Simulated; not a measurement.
# ZrO2 (Pca2_1): V_O (site 2), q = 0, part 2 of 2

How does the lattice of ZrO2 (Pca2_1) respond to V_O (site 2) at charge 0, and which states lie at the filling edge? The model is a cell of 96 host atoms with 1 O taken out.

Plane-wave PAW DFT, PBEsol; relaxation and single points of a defect supercell.

So far: Starting point; Geometry, PBEsol.

## 3. Single point

Level of this step: plane-wave PAW DFT, PBEsol; single point of a neutral defect supercell on the structure relaxed with PBEsol; PAW set soft_1.

The relaxed structure is kept and the sampling changed to a 2×2×2 shifted mesh. This run also reports how far each state near the gap is spread.

The sampling is now a 2×2×2 shifted mesh.

The input, q0.point/input.yaml:

```yaml
crystal:
  checkpoint: "../q0.relax.run"
  host: checkpoint
basis:
  ecutwfc: 420
  xc_grid: 2
hamiltonian:
  xc: pbesol
  pseudopotentials: { kind: paw, paw: { folder: soft_1 }, xc_functional: pbe }
kpoints:
  mp_grid: { grid: [2, 2, 2], shift: [0.5, 0.5, 0.5] }
scf:
  occupations: { method: fermi_dirac, width: 0.01 }
  max_iter: 60
output:
  forces: true
  eigenvalues: true
  charged_corrections:
    epsilon: [5.41, 5.73, 5.43]
    static_epsilon: [22.67, 29.02, 27.41]
    defect_position: [0.268601, 0.730942, 0.500039]
  eigenstates: { localisation: true }
  populations: true
  band_densities: [{ bands: [v1, v1] }, { bands: [c1, c1] }]
  write_density: true
  write_potential: true
  volumetric_format: npy
  elf: true
checkpoint:
  read: "../q0.relax.run"
  write: "../q0.point.run"
  compress: false
  write_wavefunctions: false
  write_every: 100000
```

Launch:

```console
dft run input.yaml --threads 8 --pin off --max-ram 15073MiB --backend cpu --events-out ev --progress --plain --runs-dir out
```

Numbers of over 12 decimals in the logs are rounded to 6 here.

The program printed:

```text
[...]
crystal.checkpoint: the structure is that of <dir>, a `relax` run, at its step 8: its result, under pbesol at a charge of 0 e; 95 atoms read, 0 with a starting moment; crystal.structure_sha256 for this input is
[...]
Crystal: 95 atoms, lattice volume = 1076.888 Å³
Basis set: ecut = 420 eV, 21045 PW (Γ), exchange–correlation on 144×160×144 points (8 copies of the dense FFT grid, shifted against one another)
Bands: 476, of which v1, the nominal top of the filled ones, is band 381 counted from 1 (380 counted from 0)
Symmetry: 1 space group operations
[...]
k-points: 4 of 8 (time reversal used)
[...]
iter 1 solved again at ethr=6.80e-8 eV; its pass at ethr=3.10e-3 eV (dr2=5.18e-4 eV) is discarded
[...]
SCF iter   6: F=-167619.813516 eV  HF=-167619.813516 eV  |F-HF|=2.79e-8  |Δ(HF+E_count)|=   1.69e-8  Δρ=2.08e-6  dr2=3.92e-8  ethr=1.31e-11  ⟨swp⟩=9.0  Hψ=10848  notcnv=0
SCF 1 converged in 6 iterations: F = -167619.813516 eV  dr2 = 3.92e-8
[...]
SCF converged after 6 iterations
Free energy (F): -167619.813516 eV
[...]
Internal energy: -167619.813516 eV  (E = F + TS)
E sigma→0 (E₀):  -167619.813516 eV
Fermi energy:    14.153264 eV
[...]
--- Forces (eV/Å), atoms counted from 1 ---
  atom   1  Zr    -0.00845410     0.00402762     0.01724499
  atom   2  Zr    -0.00120473     0.00698300    -0.00635757
  [... 1 atom left out ...]
  atom   4  Zr    -0.00077568     0.00366749     0.00277969
  [... 4 atoms left out ...]
  atom   9  O      0.00538907    -0.00169423    -0.01010840
  [... 19 atoms left out ...]
  atom  29  Zr    -0.00005421     0.00031170     0.00048793
  [... 2 atoms left out ...]
  atom  32  Zr     0.00559601     0.00633386     0.00358811
  atom  33  O      0.00284884    -0.00538231    -0.00856114
  [... 7 atoms left out ...]
  atom  41  O     -0.00786237    -0.01596421     0.00955383
  [... 1 atom left out ...]
  atom  43  O      0.00407804     0.00542533     0.00084717
  [... 46 atoms left out ...]
  atom  90  O      0.00233479     0.00690250     0.00231990
  [... 1 atom left out ...]
  atom  92  O      0.00633692    -0.00242504     0.00779791
  [... 3 atoms left out ...]
  max |Σ_I F_I| component: 3.76e-5 eV/Å
--- Band table (eV) ---
[...]
[... further k-points left out ...]
--- Löwdin populations: 95 sites ---
  site symbol       q [e]
     0     Zr     10.7247
     1     Zr     10.5780
  [... 1 atom left out ...]
     3     Zr     10.7337
  [... 4 atoms left out ...]
     8      O      6.6550
  [... 19 atoms left out ...]
    28     Zr     10.7125
  [... 2 atoms left out ...]
    31     Zr     10.7888
    32      O      6.6633
  [... 7 atoms left out ...]
    40      O      6.6489
  [... 1 atom left out ...]
    42      O      6.6581
  [... 46 atoms left out ...]
    89      O      6.6505
  [... 1 atom left out ...]
    91      O      6.6595
  [... 3 atoms left out ...]
  spilling = 0.004243 (of n_electrons = 762.000000)
--- Band densities, each state counted as filled ---
  window                                       electrons  max residual (eV)  cut levels
  bands: [v1, v1]                               2.000000             1.2e-9           0
  bands: [c1, c1]                               2.000000             8.7e-5           0
```

Elapsed: 98 s, on 8 threads of Arm Neoverse V2, shared host; peak memory 8.5 GiB.

Reading the cycles: dr2 is the Hartree energy of the density residual (eV), the measure of convergence; HF is the Harris–Foulkes estimate of the energy, which meets the free energy F at convergence.

Under PBEsol at a 2×2×2 shifted mesh the largest force component on this structure is 0.03 eV/Å.

States next to the filling edge at the first k-point, on the run's own zero (eigenstates.tsv). The participation number counts the atoms that a state is spread over, of 95; bands count from 0.

| spin | band | energy (eV) | occupation | participation | largest share on | share |
| --- | --- | --- | --- | --- | --- | --- |
| both | 375 | 10.732 | 2.00 | 41.8 | O46 | 0.06 |
| both | 376 | 10.783 | 2.00 | 33.3 | O35 | 0.06 |
| both | 377 | 10.797 | 2.00 | 46.9 | O35 | 0.04 |
| both | 378 | 10.901 | 2.00 | 34.7 | O18 | 0.05 |
| both | 379 | 10.918 | 2.00 | 41.2 | O17 | 0.05 |
| both | 380 | 13.473 | 2.00 | 9.2 | Zr32 | 0.21 |
| both | 381 | 14.854 | 0.00 | 21.1 | Zr32 | 0.12 |
| both | 382 | 14.965 | 0.00 | 57.5 | Zr5 | 0.04 |
| both | 383 | 15.001 | 0.00 | 55.6 | Zr4 | 0.05 |
| both | 384 | 15.043 | 0.00 | 52.0 | Zr74 | 0.04 |
| both | 385 | 15.078 | 0.00 | 52.7 | Zr48 | 0.04 |

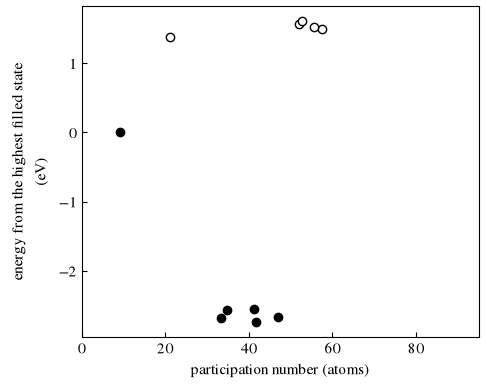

States next to the filling edge at the first k-point: energy against spread. Filled marks are occupied, open marks empty.

Under PBEsol at the first k-point of a 2×2×2 shifted mesh, the highest filled state is spread over 9 of 95 atoms, and the lowest empty one, 1.38 eV above it, is spread over 21 of 95 atoms.

Valence electrons by atom (Löwdin), nearest atoms first, with the excess over far atoms of the same element, which can also hold differences between inequivalent host sites (the log counts sites from 0):

| atom | distance from the centre (Å) | electrons | excess |
| --- | --- | --- | --- |
| Zr4 | 2.11 | 10.734 | 0.157 |
| Zr32 | 2.12 | 10.789 | 0.212 |
| Zr1 | 2.25 | 10.725 | 0.148 |
| Zr29 | 2.29 | 10.713 | 0.136 |
| O9 | 2.46 | 6.655 | -0.007 |
| O33 | 2.47 | 6.663 | 0.001 |
| O41 | 2.49 | 6.649 | -0.013 |
| O43 | 2.60 | 6.658 | -0.004 |

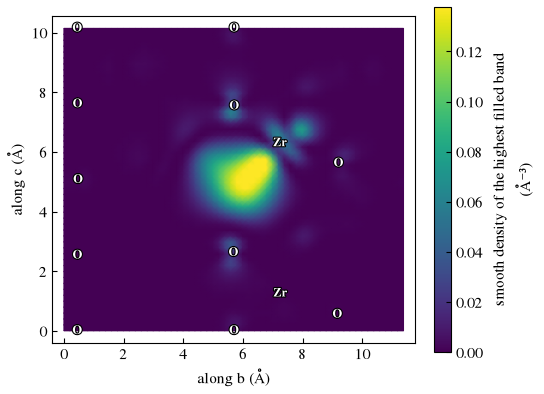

Smooth density of the highest filled band in the bc plane at fractional x = 0.269, through the centre, with atoms of Zr and O within 0.45 Å of it.

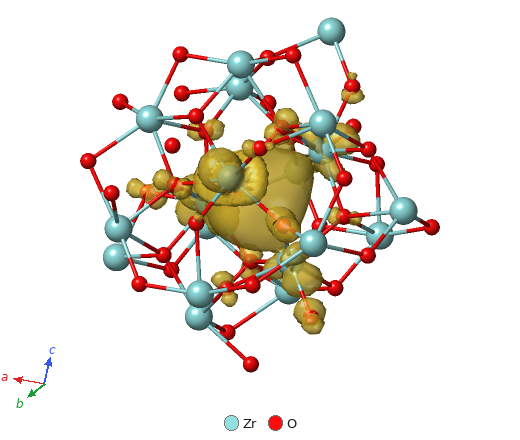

Surface of smooth density of the highest filled band = 0.017 Å⁻³, which holds about 70 % of the integral of its size. Atoms within 5.5 Å of the centre are drawn. Bonds to atoms that aren't drawn are left out.

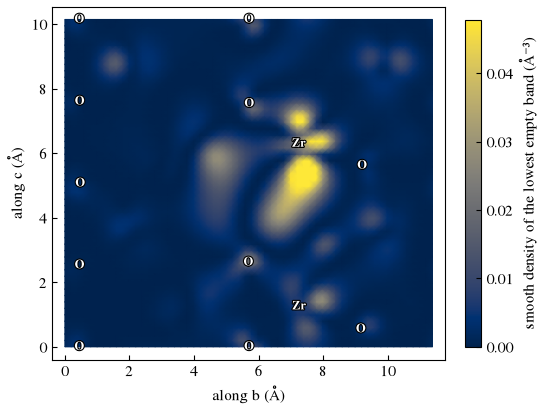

Smooth density of the lowest empty band in the bc plane at fractional x = 0.269, through the centre, with atoms of Zr and O within 0.45 Å of it.

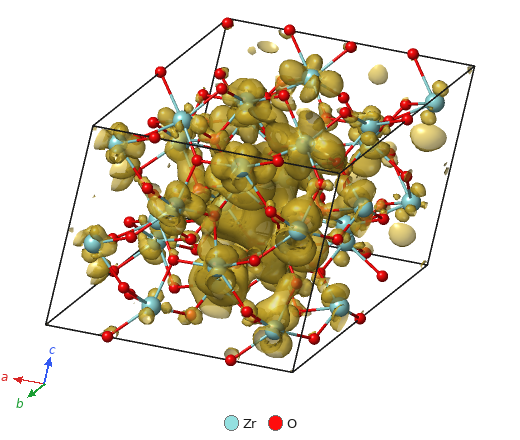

Surface of smooth density of the lowest empty band = 0.0028 Å⁻³, which holds about 70 % of the integral of its size. Bonds to atoms that aren't drawn are left out.

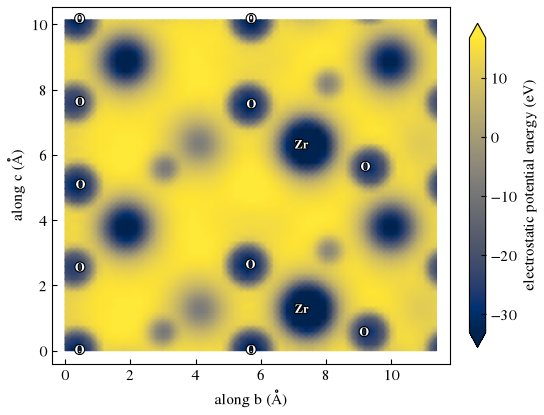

Electrostatic potential energy in the bc plane at fractional x = 0.269, through the centre, with atoms of Zr and O within 0.45 Å of it. With pseudopotentials it is smooth inside the atoms' cores, unlike the true potential.

## 4. What came out

* charge: 0
* total moment: none, the run has no spin polarisation
* energy gained in the first finished relaxation of this state as set up: 2.04 eV, from the randomly displaced start
* largest displacement from the ideal sites: 0.09 Å
* atoms nearest to the centre: Zr 2.11, Zr 2.12, Zr 2.25, Zr 2.29, O 2.46, O 2.47, O 2.49 Å
* highest filled state at the first k-point: spread over 9 of 95 atoms
* lowest empty state at the first k-point: 1.38 eV above it, spread over 21 of 95 atoms

At charge 0 the cell relaxes by 2.04 eV from its start (a figure that depends in part on that start) in its first finished relaxation; after the last one (PBEsol) atoms stand up to 0.09 Å from the ideal sites; at the first k-point the highest filled state is spread over 9 of 95 atoms and the lowest empty one lies 1.38 eV above it. place-levels (PBEsol) holds charge 0 at 0 μB, and puts (+1/0) at 2.60 eV and (0/−1) at 3.73 eV above the valence top, with a gap of 3.86 eV. The energy fell by 2.042 eV from the randomly displaced start; against the sites as typed, O9 ends farthest off, by 0.09 Å, once the mean shift is taken out. Limits: PBEsol makes the gap too small and tends to spread out bound carriers.

[Logs are printed without paths, hosts, clocks, repeated set-up lines and the standing remarks that a program may print on its own settings, such as how far it seeks lower states.]

[Hosts, paths, dates, database ids (printed as entryN), source tags and the programs' standing remarks are cut or masked in the printed files.]

[A defect's name tells the site on which it was built; relaxed atoms can leave that site.]

[For some hosts the program warned that the k-mesh of the response run may be too coarse for force constants and the static dielectric constant; such warnings are not shown here.]
